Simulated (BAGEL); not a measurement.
**C3H4 (cyclopropene): HF/6-31G(d) (density fitting with cc-pvqz-jkfit, spherical functions)**

Aim: the vertical ionisation energy of C3H4 (cyclopropene) at HF/6-31G* (density fitting with cc-pvqz-jkfit, spherical functions), from 2 runs. 

Program for the calculation: BAGEL 1.2.2.

**Experimental background.**

From NIST CCCBDB, for the gas: dipole moment 0.45 D.

The runs below are set against these values where they give the same quantity.

**1. The system as given**

C3H4: 7 atoms, total charge 0, spin state singlet. As SMILES, `C1=CC1`. The coordinates come from a PBE0-D4/def2-TZVP relaxation.

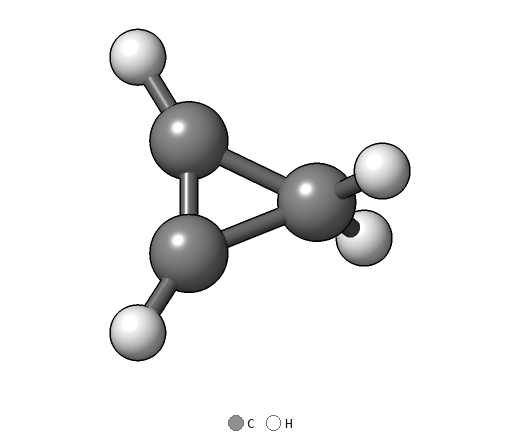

Viewed from a chosen angle; carbon grey, hydrogen white.

**2. The energy at HF/6-31G(d) (density fitting with cc-pvqz-jkfit, spherical functions)**

hf.json reads:

```json
{ "bagel" : [

{
  "title" : "molecule",
  "basis" : "6-31gs.json",
  "df_basis" : "cc-pvqz-jkfit",
  "angstrom" : true,
  "geometry" : [
    { "atom" : "C", "xyz" : [   -0.752090,   -0.248530,   -0.376670 ] },
    { "atom" : "C", "xyz" : [    0.214970,    0.558440,   -0.641260 ] },
    { "atom" : "C", "xyz" : [    0.341100,   -0.196810,    0.646440 ] },
    { "atom" : "H", "xyz" : [   -1.695090,   -0.691520,   -0.647080 ] },
    { "atom" : "H", "xyz" : [    0.670660,    1.282600,   -1.294370 ] },
    { "atom" : "H", "xyz" : [    0.170440,    0.318020,    1.592540 ] },
    { "atom" : "H", "xyz" : [    1.050010,   -1.022200,    0.720390 ] }
  ]
},
{
  "title" : "hf"
},
{
  "title" : "print",
  "file" : "orbitals.molden",
  "orbitals" : true
}

]}
```

The basis set 6-31G* is read from a file made from the Basis Set Exchange's data (not shown).

Started as:

```sh
BAGEL_NUM_THREADS=1 BAGEL hf.json > hf.out
```

The program printed:

```text
* using 1 threads per process

  ===============================================================
  ===============================================================

  *** Geometry ***

  { "atom" : "C", "xyz" : [     -1.421244,     -0.469654,     -0.711803 ] },
  { "atom" : "C", "xyz" : [      0.406234,      1.055299,     -1.211806 ] },
  { "atom" : "C", "xyz" : [      0.644586,     -0.371917,      1.221595 ] },
  { "atom" : "H", "xyz" : [     -3.203256,     -1.306783,     -1.222804 ] },
  { "atom" : "H", "xyz" : [      1.267364,      2.423763,     -2.446005 ] },
  { "atom" : "H", "xyz" : [      0.322085,      0.600971,      3.009464 ] },
  { "atom" : "H", "xyz" : [      1.984231,     -1.931678,      1.361340 ] },

  Number of auxiliary basis functions:      522

  Since a DF basis is specified, we compute 2- and 3-index integrals:
    o Being stored without compression. Storage requirement is 0.010 GB

  Number of basis functions:       50
  Number of electrons      :       22

    * METHOD: MOLECULE                             0.21

  *** RHF ***

  === Nuclear Repulsion ===
    64.1124937117

      * DIIS with orbital gradients will be used.

  === RHF iteration (6-31gs.json) ===
      0       -115.75011304          0.01983223           0.02
      1       -115.81367495          0.00728314           0.02
      2       -115.82148380          0.00198531           0.02
      3       -115.82218413          0.00020016           0.02
      4       -115.82219223          0.00005974           0.02
      5       -115.82219319          0.00001164           0.02
      6       -115.82219323          0.00000235           0.02
      7       -115.82219323          0.00000060           0.02
      8       -115.82219323          0.00000011           0.02
      9       -115.82219323          0.00000004           0.02
     10       -115.82219323          0.00000001           0.02
    * SCF iteration converged.

    * Permanent dipole moment:
           (    0.097917,    -0.056498,     0.185563) a.u.

    * METHOD: HF                                   0.30

    * METHOD: PRINT                                0.01

  ===============================================================
```

Wall time 0.64 s (1 thread of Arm Neoverse V1, shared host).

**3. The doublet cation**

job.json reads:

```json
{ "bagel" : [

{
  "title" : "molecule",
  "basis" : "6-31gs.json",
  "df_basis" : "cc-pvqz-jkfit",
  "angstrom" : true,
  "geometry" : [
    { "atom" : "C", "xyz" : [      -0.752090,      -0.248530,      -0.376670 ] },
    { "atom" : "C", "xyz" : [       0.214970,       0.558440,      -0.641260 ] },
    { "atom" : "C", "xyz" : [       0.341100,      -0.196810,       0.646440 ] },
    { "atom" : "H", "xyz" : [      -1.695090,      -0.691520,      -0.647080 ] },
    { "atom" : "H", "xyz" : [       0.670660,       1.282600,      -1.294370 ] },
    { "atom" : "H", "xyz" : [       0.170440,       0.318020,       1.592540 ] },
    { "atom" : "H", "xyz" : [       1.050010,      -1.022200,       0.720390 ] }
  ]
},

{ "title" : "uhf", "charge" : 1, "nopen" : 1 },

{ "title" : "print", "file" : "orbitals.molden", "orbitals" : true }

]}
```

The basis set 6-31G* is read from a file made from the Basis Set Exchange's data (not shown).

Started as:

```sh
BAGEL_NUM_THREADS=1 BAGEL job.json > job.out
```

The program printed:

```text
* using 1 threads per process

  ===============================================================
  ===============================================================

  *** Geometry ***

  { "atom" : "C", "xyz" : [     -1.421244,     -0.469654,     -0.711803 ] },
  { "atom" : "C", "xyz" : [      0.406234,      1.055299,     -1.211806 ] },
  { "atom" : "C", "xyz" : [      0.644586,     -0.371917,      1.221595 ] },
  { "atom" : "H", "xyz" : [     -3.203256,     -1.306783,     -1.222804 ] },
  { "atom" : "H", "xyz" : [      1.267364,      2.423763,     -2.446005 ] },
  { "atom" : "H", "xyz" : [      0.322085,      0.600971,      3.009464 ] },
  { "atom" : "H", "xyz" : [      1.984231,     -1.931678,      1.361340 ] },

  Number of auxiliary basis functions:      522

  Since a DF basis is specified, we compute 2- and 3-index integrals:
    o Being stored without compression. Storage requirement is 0.010 GB

  Number of basis functions:       50
  Number of electrons      :       22

    * METHOD: MOLECULE                             0.22

  *** Open-shell HF ***

  === Nuclear Repulsion ===
    64.1124937117

      * DIIS with orbital gradients will be used.

  === UHF iteration (6-31gs.json) ===
      0       -115.44265603          0.03124035           0.04
      1       -115.50149689          0.00865546           0.04
      2       -115.50810548          0.00377903           0.04
      3       -115.51008325          0.00212748           0.04
      4       -115.51080204          0.00099253           0.04
      5       -115.51113165          0.00009014           0.04
      6       -115.51113912          0.00003104           0.04
      7       -115.51114133          0.00001222           0.04
      8       -115.51114247          0.00000512           0.04
      9       -115.51114299          0.00000191           0.04
     10       -115.51114312          0.00000067           0.04
     11       -115.51114315          0.00000043           0.04
     12       -115.51114317          0.00000024           0.04
     13       -115.51114318          0.00000009           0.04
     14       -115.51114318          0.00000003           0.04
     15       -115.51114318          0.00000002           0.04
     16       -115.51114318          0.00000001           0.04
     17       -115.51114318          0.00000001           0.04
    * SCF iteration converged.

    * S^2 (UHF) is 0.7588

    * Permanent dipole moment:
           (    0.170140,    -0.098169,     0.322446) a.u.

    * METHOD: UHF                                  0.80

    * METHOD: PRINT                                0.01

  ===============================================================
```

It took 1.1 s on 1 thread of Arm Neoverse V1, shared host.

**4. Results**

Level: HF/6-31G* (density fitting with cc-pvqz-jkfit, spherical functions).

```
                                          quantity          value
                        singlet C3H4: total energy  -115.82219 Eh
                       singlet C3H4: dipole moment         0.55 D
                         singlet C3H4: HOMO energy       -9.61 eV
                         singlet C3H4: LUMO energy        4.97 eV
                       singlet C3H4: HOMO–LUMO gap       14.58 eV
                      doublet cation: total energy  -115.51114 Eh
                              doublet cation: ⟨S²⟩          0.759
vertical ionisation energy (to the doublet cation)       8.464 eV
```

Removing an electron at fixed nuclei costs 8.46 eV (817 kJ/mol). −ε(HOMO) before ionisation, 9.61 eV, is 1.14 eV above this ionisation energy. At HF/6-31G*: Experiment gives 0.45 D for the dipole moment (NIST CCCBDB), so the computed value is 0.10 D (23 %) too high.
